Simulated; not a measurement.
## Run report: TaN, band-structure calculation

- system: TaN (P-6m2, 2 atoms in the cell)
- method: DFT, PBE, all-electron LAPW, scalar-relativistic, no spin polarisation

The structure derives from an entry of the Crystallography Open Database. It belongs to a series of runs on one base structure; here: zz strain of -1 %. Figures and captions count atoms from 1; the log counts them from 0 in places.

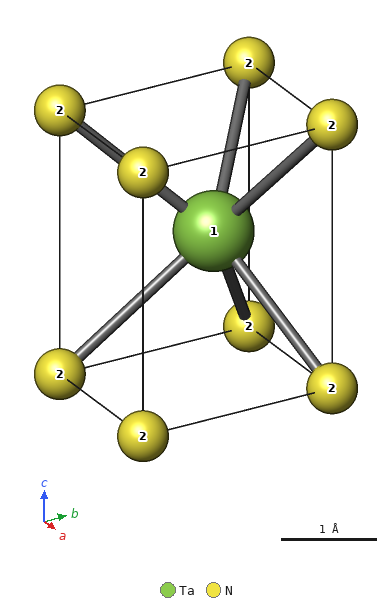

The structure as given in the input (ball-and-stick view of the cell of the calculation, seen slightly off an axis; atoms are numbered from 1 in the order of the input).

The input:
```yaml
crystal:
  lattice:
    - [2.9379988584, 0.0, 0.0]
    - [-1.4689994292, 2.5443816477, 0.0]
    - [0.0, 0.0, 2.85417]
  atoms:
    - { symbol: Ta, position: [0.3333333333, 0.6666666667, 0.5] }
    - { symbol: "N", position: [0.0, 0.0, 0.0] }
kpoints:
  mp_grid: { grid: [12, 12, 10] }
  band_path:
    path:
      - [0.0, 0.0, 0.0]
      - [0.5, 0.0, 0.0]
      - [0.3333333333, 0.3333333333, 0.0]
      - [0.0, 0.0, 0.0]
      - [0.0, 0.0, 0.5]
      - [0.5, 0.0, 0.5]
      - [0.3333333333, 0.3333333333, 0.5]
      - [0.0, 0.0, 0.5]
      - [0.5, 0.0, 0.5]
    npoints: 5
scf:
  occupations: { method: fermi_dirac, width: 0.02 }
hamiltonian:
  xc: pbe
  pseudopotentials: { kind: all_electron, lapw: { basis_error: 0.0005 } }
output:
  forces: true
  stress: true
  eigenvalues: true
```

Launched with:
```bash
dft run input.yaml --threads 1 --pin off --max-ram 3072MiB --backend cpu --events-out ev --progress --plain --runs-dir out
```

Output:
```
LAPW: plane waves up to 10.010 Å⁻¹, error target 5.0e-4 eV per atom; small_component_spin mean_spin; N in spheres of 0.942 Å, 7 of its electrons in bands, Dirac shells []; Ta in spheres of 1.275 Å, 43 of its electrons in bands, Dirac shells [] (how accurate: hamiltonian.pseudopotentials.lapw.basis_error, Limitations)
Engine: dft, x86_64-unknown-linux-gnu
Pseudopotentials: kind: all_electron
Pseudopotential: Ta, LAPW, valence charge 43, lapw/all_electron/scalar/gaussian/Ta, Koelling and Harmon's equation, gaussian nucleus
Pseudopotential: N, LAPW, valence charge 7, lapw/all_electron/scalar/gaussian/N, Koelling and Harmon's equation, gaussian nucleus
Functional definition: PBE
  parameter kappa = 0.804
  parameter beta = 0.06672455060314922
  exchange = pbe_x(kappa = kappa, mu = beta*pi^2/3)
  correlation = pbe_c(beta = beta)
Crystal: 2 atoms, lattice volume = 21.336 Å³
Basis set: ecut = 381.74123585423797 eV, 381 PW (Γ), exchange–correlation at level 2
Bands: 30, of which v1, the nominal top of the filled ones, is band 25 counted from 1 (24 counted from 0)
Symmetry: 12 space group operations
Space group: P-6m2 (ITA 187), of the structure as read, at distance tolerance 2.8e-5 Å
k-points: 114 of 1440 (time reversal used)
Non-local potential: Ta, projectors of the file, none
Non-local potential: N, projectors of the file, none
Initial density: superposition of atomic densities (chi_scale 0.1, normalization cell, long waves kept (reshape's long-wave potential 0.00 eV rms))
Initial wavefunctions: plane waves of lowest kinetic energy (no species holds an atomic orbital)
Functional: x = pbe(κ = 0.804, μ = 0.2195149727645171), c = pbe(β = 0.06672455060314922)
iter 1 solved again at ethr=6.67e-3 eV; its pass at ethr=1.00e-1 eV (dr2=3.33e0 eV) is discarded
SCF iter   1: F=—  HF=-426062.850138 eV  |F-HF|=—  |Δ(HF+E_count)|=         —  Δρ=1.18e-1  dr2=3.33e0  ethr=6.67e-3  ⟨swp⟩=2.0  Hψ=21750  notcnv=0
preconditioner: auto → none  [insulator: Δε(μ)=0.056 eV  Ē_g=23.095 eV  σ=0.020 eV  W_gap=0.57  n_scr=8 (ndim 8)  ℏωp=44.0 eV  f_vac=0.000  D(μ)=0.08/eV (n_scr^D=0)  ε∞_Penn≈4.6]
SCF iter   2: F=—  HF=-426062.303992 eV  |F-HF|=—  |Δ(HF+E_count)|=   5.46e-1  Δρ=7.37e-2  dr2=1.40e0  ethr=6.66e-3  ⟨swp⟩=3.0  Hψ=10272  notcnv=0
iter 3 solved again at ethr=1.07e-4 eV; its pass at ethr=2.80e-3 eV (dr2=5.36e-2 eV) is discarded
SCF iter   3: F=—  HF=-426061.486507 eV  |F-HF|=—  |Δ(HF+E_count)|=   8.17e-1  Δρ=1.78e-2  dr2=5.36e-2  ethr=1.07e-4  ⟨swp⟩=2.0  Hψ=17713  notcnv=0
SCF iter   4: F=—  HF=-426061.490882 eV  |F-HF|=—  |Δ(HF+E_count)|=         —  Δρ=2.37e-3  dr2=1.42e-3  ethr=1.07e-4  ⟨swp⟩=2.0  Hψ=10830  notcnv=0
the basis was enlarged: its passes take 2.6 MiB over the memory plan, 1 of 1 planned eigensolver slots
SCF iter   5: F=—  HF=-426061.485510 eV  |F-HF|=—  |Δ(HF+E_count)|=   5.37e-3  Δρ=1.84e-3  dr2=9.64e-4  ethr=2.84e-6  ⟨swp⟩=2.0  Hψ=10263  notcnv=0
SCF iter   6: F=—  HF=-426061.484922 eV  |F-HF|=—  |Δ(HF+E_count)|=   5.88e-4  Δρ=4.25e-4  dr2=3.15e-5  ethr=1.93e-6  ⟨swp⟩=2.0  Hψ=10264  notcnv=0
SCF iter   7: F=—  HF=-426061.484915 eV  |F-HF|=—  |Δ(HF+E_count)|=   7.01e-6  Δρ=5.31e-5  dr2=6.24e-7  ethr=6.30e-8  ⟨swp⟩=2.0  Hψ=10266  notcnv=0
SCF iter   8: F=-426061.484915 eV  HF=-426061.484915 eV  |F-HF|=1.32e-8  |Δ(HF+E_count)|=   9.04e-8  Δρ=8.67e-6  dr2=1.47e-8  ethr=1.25e-9  ⟨swp⟩=2.8  Hψ=10466  notcnv=0
SCF 1 converged in 8 iterations: F = -426061.484915 eV  dr2 = 1.47e-8
NSCF: frozen V_eff on 41 k-points
SCF converged after 8 iterations
Free energy (F): -426061.484915 eV
Harris-Foulkes:  -426061.484915 eV  (|F-HF|=1.32e-8)
Internal energy: -426061.484847 eV  (E = F + TS)
E sigma→0 (E₀):  -426061.484881 eV
Entropy (-TS):   -0.000068 eV (-0.034 meV/atom)
Fermi energy:    25.824384 eV
--- Per-component energies (eV) ---
  E_band       = -4713.956249
  E_kinetic    = 475426.448271
  E_xc         = -8812.810363
  E_electrostatic = -892675.122755  (all electrons and nuclei)
  E_smearing   = -0.000068  (= −TS)
  E_closure    = 0.000000  (closes the sum)
  E_atoms      = -426041.112071  (free atoms, spherical and without spin; not in F)
  Σ components = -426061.484915   (vs F -426061.484915, Δ=0.00e0)
  Basis errors (estimates in eV, not in F): energy 1.7e-4 per atom: plane waves 1.5e-4 (8.1e-5 summed), levels above the bands 2.3e-202, relativity 3.1e-8, radial functions 2.1e-5, core shells 4.8e-7; eigenvalues (radial functions only) 1.7e-6; not estimated: angular momenta, meshes, grids; target (lapw.basis_error) 5.0e-4; muffin-tin radii N 0.942 Å, Ta 1.275 Å
--- Forces (eV/Å), atoms counted from 1 ---
  atom   1  Ta    -0.00000000    -0.00000000     0.00000000
  atom   2  N      0.00000000     0.00000000     0.00000000
  max |Σ_I F_I| component: 6.01e-17 eV/Å
--- Stress (GPa, compression-positive) ---
        6.086969       0.000000       0.000000
        0.000000       6.086969       0.000000
        0.000000       0.000000      14.204598
  P = ⅓ Tr σ = 8.7928 GPa (87.928 kbar)
--- Band table (eV; the first three rows and the last of 114) ---
  k-point 0: bands = ["-369.9611", "-369.9448", "-369.9448", "-352.0014", "-191.5238", "-191.5238", "-191.4929", "-191.4913", "-191.4913", "-42.7011", "-9.0176", "-8.7978", "-8.7978", "5.5592", "5.5820", "5.5820", "5.5860", "5.5860", "5.6038", "5.6715", "7.9132", "21.0393", "21.0393", "21.5104", "22.8504", "27.9240", "29.4082", "29.4082", "29.8290", "29.8290"]
  k-point 1: bands = ["-369.9611", "-369.9448", "-369.9448", "-352.0014", "-191.5238", "-191.5238", "-191.4929", "-191.4913", "-191.4913", "-42.6957", "-9.1212", "-8.7892", "-8.7892", "5.5629", "5.5797", "5.5797", "5.5897", "5.5897", "5.5978", "5.6715", "8.1216", "20.8133", "21.1236", "21.1236", "23.4294", "28.2753", "28.2753", "28.2868", "30.5748", "30.5748"]
  k-point 2: bands = ["-369.9611", "-369.9448", "-369.9448", "-352.0014", "-191.5238", "-191.5238", "-191.4929", "-191.4913", "-191.4913", "-42.6814", "-9.3841", "-8.7666", "-8.7666", "5.5695", "5.5746", "5.5746", "5.5833", "5.5986", "5.5986", "5.6716", "8.6948", "19.4700", "21.3466", "21.3466", "24.6699", "27.0305", "27.0305", "29.1654", "30.6889", "30.6889"]
  k-point 113: bands = ["-369.9611", "-369.9448", "-369.9448", "-352.0014", "-191.5238", "-191.5238", "-191.4929", "-191.4913", "-191.4913", "-42.5602", "-9.7221", "-9.4064", "-9.3351", "5.5318", "5.5815", "5.5830", "5.6024", "5.6027", "5.6078", "5.6498", "9.9693", "17.4021", "19.1074", "21.8334", "25.3996", "30.2332", "30.8426", "32.5780", "33.3967", "35.3371"]
```

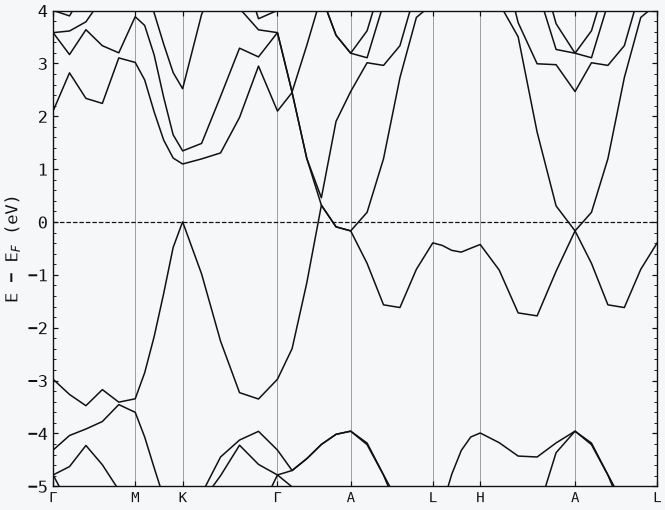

Band structure along Γ–M–K–Γ–A–L–H–A–L, with energies from the Fermi level. Bands cross the Fermi level: a metal at this level of theory.

Summary:

```csv
quantity,value
outcome,converged
space group (tolerance 0.01 Å),P-6m2 (187)
electrons in bands (core shells apart),50
free energy,−426061.4849 eV
Fermi energy,25.824 eV
pressure,8.79 GPa
electronic character,metal
largest force (length of the vector),under 0.001 eV/Å
hardware,"1 thread of Intel Xeon (Sapphire Rapids), 64 GiB of memory available, shared host"
wall time,36 s
peak memory,0.52 GiB
```

Remarks:

Spin–orbit coupling is left out, which matters for Ta.
